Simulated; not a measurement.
**Run report: BiBrO, single-point calculation**

The run: single-point calculation of BiBrO (6 atoms in the cell). Method and program: DFT PBEsol, scalar-relativistic, plane waves, PAW, no spin polarisation.

The structure derives from an entry of the Crystallography Open Database. It belongs to a series of runs on one base structure; here: the database's cell and atoms. Figures and captions count atoms from 1; the log counts them from 0 in places.

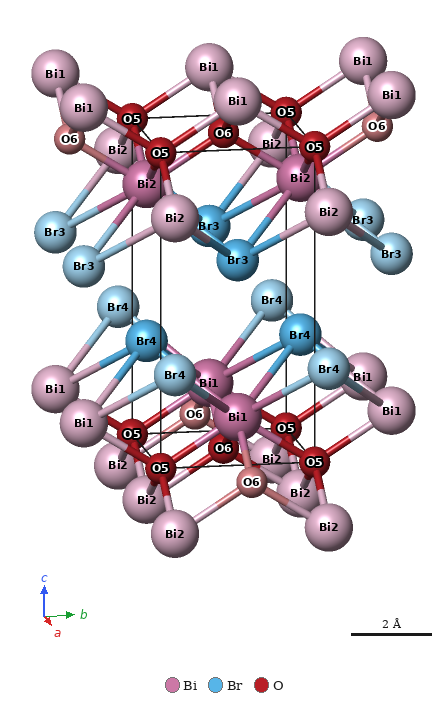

**Figure 1.** The input geometry (ball-and-stick view of the cell of the calculation, seen slightly off an axis; neighbours outside the cell are drawn fainter; atoms are numbered from 1 in the order of the input). An atom can appear more than once, as a periodic image.

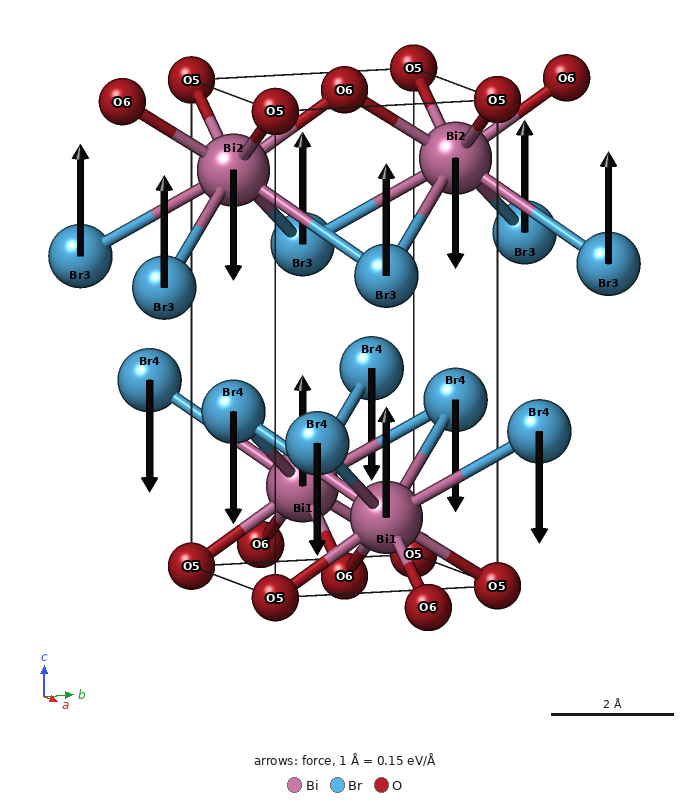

**Figure 2.** Forces on the atoms as black arrows (ball-and-stick view of the cell of the calculation, seen slightly off an axis; bonded neighbours outside the cell are drawn too; atoms are numbered from 1 in the order of the input). The largest act on Br3, Br4 (0.28 eV/Å); Bi1, Bi2 (0.28 eV/Å). The geometry is not a stationary point of this energy.

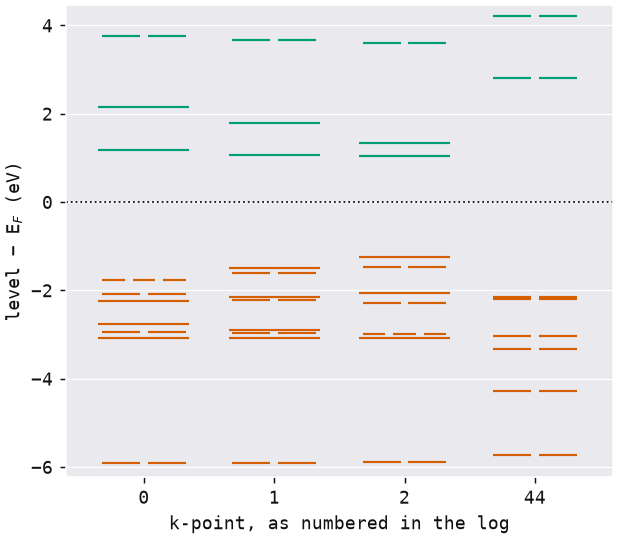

**Figure 3.** Kohn–Sham levels near the Fermi level (dotted) at the few k-points that the log prints; levels within 0.02 eV of each other stand side by side. Among these points the highest filled and lowest empty levels are 2.28 eV apart; the gap on the full mesh, 2.10 eV, has an edge at a point that isn't printed.

The input and output of the run follow.

## Input
```yaml
crystal:
  lattice:
    - [3.92, 0.0, 0.0]
    - [0.0, 3.92, 0.0]
    - [0.0, 0.0, 8.11]
  atoms:
    - { symbol: Bi, position: [0.0, 0.5, 0.153] }
    - { symbol: Bi, position: [0.5, 0.0, 0.847] }
    - { symbol: Br, position: [0.0, 0.5, 0.65] }
    - { symbol: Br, position: [0.5, 0.0, 0.35] }
    - { symbol: O, position: [0.0, 0.0, 0.0] }
    - { symbol: O, position: [0.5, 0.5, 0.0] }
basis:
  ecutwfc: 420
kpoints:
  mp_grid: { grid: [8, 8, 4] }
hamiltonian:
  xc: pbesol
scf:
  occupations: { method: gaussian, width: 0.02 }
output:
  forces: true
  stress: true
  eigenvalues: true
  populations: true
```

Launched with:
```bash
dft run input.yaml --threads 1 --pin off --max-ram 2560MiB --backend cpu --events-out ev --progress --plain --runs-dir out
```

## Log
```
Engine: dft, aarch64-unknown-linux-gnu
Pseudopotentials: kind: paw
Pseudopotential: Bi, paw, valence charge 15, recommended cutoff 420 eV (normal), Bi.paw
Pseudopotential: Br, paw, valence charge 7, recommended cutoff 420 eV (normal), Br.paw
Pseudopotential: O, paw, valence charge 6, recommended cutoff 420 eV (normal), O.paw
Functional definition: PBEsol
  exchange = pbesol_x
  correlation = pbesol_c
Crystal: 6 atoms, lattice volume = 124.622 Å³
Basis set: ecut = 420 eV, 2443 PW (Γ), exchange–correlation on 54×54×120 points (8 copies of the dense FFT grid, shifted against one another)
Bands: 34, of which v1, the nominal top of the filled ones, is band 28 counted from 1 (27 counted from 0)
Symmetry: 16 space group operations
Space group: P4/nmm (ITA 129), of the structure as read, at distance tolerance 5.0e-5 Å
k-points: 45 of 256
Non-local potential: Bi, projectors of the file, l = 0: 2, l = 1: 2, l = 2: 2, l = 3: 2
Non-local potential: Br, projectors of the file, l = 0: 2, l = 1: 2, l = 2: 2
Non-local potential: O, projectors of the file, l = 0: 2, l = 1: 2, l = 2: 1
PAW form: soft (Blöchl's): semilocal exchange-correlation on the pseudo side does not see the compensation charge
PAW frozen core: Bi, regenerated for the run's functional, and the local potential with it (the file was generated under x = pbe(κ = 0.804, μ = 0.2195149727645171), c = pbe(β = 0.06672455060314922))
PAW frozen core: Br, regenerated for the run's functional, and the local potential with it (the file was generated under x = pbe(κ = 0.804, μ = 0.2195149727645171), c = pbe(β = 0.06672455060314922))
PAW frozen core: O, regenerated for the run's functional, and the local potential with it (the file was generated under x = pbe(κ = 0.804, μ = 0.2195149727645171), c = pbe(β = 0.06672455060314922))
PAW one-centre angular grid: Bi, 590 points (default); XC on 64 Gauss nodes
PAW one-centre angular grid: Br, 110 points (default); XC on 64 Gauss nodes
PAW one-centre angular grid: O, 110 points (default); XC on 64 Gauss nodes
Initial density: superposition of atomic densities (neutral atoms: chi_scale 0, normalization atom), corrected by the library's trained network
Initial wavefunctions: pseudopotential atomic-orbital guess
Functional: x = pbesol(κ = 0.804, μ = 0.12345679012345678), c = pbesol(β = 0.046)
SCF iter   1: F=—  HF=-31080.594330 eV  |F-HF|=—  |Δ(HF+E_count)|=         —  Δρ=1.03e-2  dr2=1.22e-1  ethr=1.77e-3  ⟨swp⟩=7.4  Hψ=7308  notcnv=0
preconditioner: auto → Resta (q_TF=auto, 2.388 Å⁻¹)  ε∞=3.3  [insulator: Δε(μ)=2.009 eV  Ē_g=16.336 eV  σ=0.020 eV  W_gap=1.00  n_scr=30 (ndim 8)  ℏωp=24.9 eV  f_vac=0.001  D(μ)=0.00/eV (n_scr^D=0)  ε∞_Penn≈3.3]
SCF iter   2: F=—  HF=-31080.569051 eV  |F-HF|=—  |Δ(HF+E_count)|=   2.53e-2  Δρ=3.47e-3  dr2=1.71e-2  ethr=2.17e-4  ⟨swp⟩=2.0  Hψ=2565  notcnv=0  defer=78
SCF iter   3: F=—  HF=-31080.565523 eV  |F-HF|=—  |Δ(HF+E_count)|=   3.53e-3  Δρ=6.95e-4  dr2=6.84e-4  ethr=3.05e-5  ⟨swp⟩=2.2  Hψ=2350  notcnv=0  defer=78
SCF iter   4: F=—  HF=-31080.565443 eV  |F-HF|=—  |Δ(HF+E_count)|=   7.92e-5  Δρ=9.85e-5  dr2=1.49e-5  ethr=1.22e-6  ⟨swp⟩=2.9  Hψ=2205  notcnv=0  defer=78
SCF iter   5: F=—  HF=-31080.565436 eV  |F-HF|=—  |Δ(HF+E_count)|=   7.13e-6  Δρ=3.08e-5  dr2=1.19e-6  ethr=2.66e-8  ⟨swp⟩=2.5  Hψ=2746  notcnv=0  defer=78
SCF iter   6: F=—  HF=-31080.565437 eV  |F-HF|=—  |Δ(HF+E_count)|=   5.40e-7  Δρ=6.96e-6  dr2=1.06e-7  ethr=1.79e-10  ⟨swp⟩=11.4  Hψ=8290  notcnv=0
SCF iter   7: F=-31080.565437 eV  HF=-31080.565437 eV  |F-HF|=8.91e-10  |Δ(HF+E_count)|=   2.29e-8  Δρ=1.86e-6  dr2=6.67e-9  ethr=1.79e-10  ⟨swp⟩=4.9  Hψ=5627  notcnv=0
SCF 1 converged in 7 iterations: F = -31080.565437 eV  dr2 = 6.67e-9
  greatest PAW one-centre occupation: 0.991 electrons in one spin orbital (limit 2), on the Bi atom at site 1 (counted from 0), in its partial waves of l = 2
SCF converged after 7 iterations
Free energy (F): -31080.565437 eV
Harris-Foulkes:  -31080.565437 eV  (|F-HF|=8.91e-10)
Internal energy: -31080.565437 eV  (E = F + TS)
E sigma→0 (E₀):  -31080.565437 eV
Fermi energy:    8.460772 eV
--- Per-component energies (eV) ---
  E_band       = -234.749110
  E_kinetic    = 1217.693935
  E_local      = -5455.043185  (includes V_loc(G=0)·N_el)
  E_nonlocal   = 1370.413006
  E_hartree    = 1993.697859
  E_xc         = -971.229045
  E_vxc        = -685.112966  (∫ρ·V_xc dr)
  E_paw        = -25729.149426  (= ΣΔE_a)
  E_vpaw       = -670.103340  (= ΣTr[D̂ρ^β])
  E_aug_tail   = 0.003952  (compensation charges beyond the density's cutoff)
  E_ewald      = -3507.387153
  E_core_change = 0.434621  (= ΣΔE_core)
  E_smearing   = -0.000000  (= −TS)
  E_closure    = 0.000000  (closes the sum)
  Σ components = -31080.565437   (vs F -31080.565437, Δ=0.00e0)
--- Forces (eV/Å), atoms counted from 1 ---
  atom   1  Bi     0.00000000     0.00000000     0.27751237
  atom   2  Bi     0.00000000     0.00000000    -0.27751237
  atom   3  Br     0.00000000     0.00000000     0.28177782
  atom   4  Br     0.00000000     0.00000000    -0.28177782
  atom   5  O      0.00000000     0.00000000    -0.00000000
  atom   6  O      0.00000000     0.00000000     0.00000000
  max |Σ_I F_I| component: 0.00e0 eV/Å
--- Stress (GPa, compression-positive) ---
       -0.559904       0.000000       0.000000
        0.000000      -0.559904       0.000000
        0.000000       0.000000      -0.293229
  P = ⅓ Tr σ = -0.4710 GPa (-4.710 kbar)
--- Band table (eV; the first three rows and the last of 45) ---
  k-point 0: bands = ["-14.7998", "-14.5977", "-14.5977", "-14.5845", "-14.5844", "-14.5503", "-14.5318", "-14.5243", "-14.5243", "-14.5019", "-11.2841", "-8.7326", "-6.2410", "-5.9892", "-2.2456", "0.0719", "2.5552", "2.5552", "5.3765", "5.5226", "5.5226", "5.6896", "6.2192", "6.3672", "6.3672", "6.6884", "6.6884", "6.7004", "9.6471", "10.6189", "12.2316", "12.2316", "13.9208", "13.9208"]
  k-point 1: bands = ["-14.7998", "-14.5977", "-14.5977", "-14.5845", "-14.5844", "-14.5503", "-14.5318", "-14.5243", "-14.5243", "-14.5019", "-11.2834", "-8.7326", "-6.3349", "-5.8828", "-2.2535", "0.0491", "2.5598", "2.5598", "5.3764", "5.5004", "5.5004", "5.5591", "6.2412", "6.2412", "6.3082", "6.8612", "6.8612", "6.9679", "9.5356", "10.2475", "12.1420", "12.1420", "13.9627", "13.9627"]
  k-point 2: bands = ["-14.7998", "-14.5977", "-14.5977", "-14.5845", "-14.5844", "-14.5503", "-14.5318", "-14.5243", "-14.5243", "-14.5019", "-11.2828", "-8.7327", "-6.3969", "-5.8080", "-2.2616", "0.0265", "2.5643", "2.5643", "5.3758", "5.4621", "5.4768", "5.4768", "6.1685", "6.1685", "6.4020", "6.9828", "6.9828", "7.2257", "9.5106", "9.7870", "12.0558", "12.0558", "14.0004", "14.0004"]
  k-point 44: bands = ["-14.7865", "-14.7865", "-14.5663", "-14.5663", "-14.5232", "-14.5232", "-14.5213", "-14.5213", "-14.5126", "-14.5126", "-9.5445", "-9.5445", "-5.5676", "-5.5676", "-2.7785", "-2.7785", "2.7385", "2.7385", "4.1797", "4.1797", "5.1433", "5.1433", "5.4363", "5.4363", "6.2671", "6.2671", "6.3116", "6.3116", "11.2677", "11.2677", "12.6688", "12.6688", "12.9832", "12.9832"]
--- Löwdin populations: 6 sites ---
  site symbol       q [e]
     0     Bi     13.7557
     1     Bi     13.7557
     2     Br      7.3511
     3     Br      7.3511
     4      O      6.7743
     5      O      6.7743
  spilling = 0.004250 (of n_electrons = 56.000000)
```

## Summary

```tsv
quantity	value
outcome	converged
space group (tolerance 0.01 Å)	P4/nmm (129)
electrons treated	56
free energy	−31080.5654 eV
Fermi energy	8.461 eV
gap on the k-point mesh	2.10 eV
pressure	−0.47 GPa
largest force (length of the vector)	0.282 eV/Å
hardware	1 thread of Arm Neoverse V1, 24 GiB of memory available, shared host
wall time	15 s
peak memory	0.43 GiB
```

Spin–orbit coupling is left out, which matters for Bi.
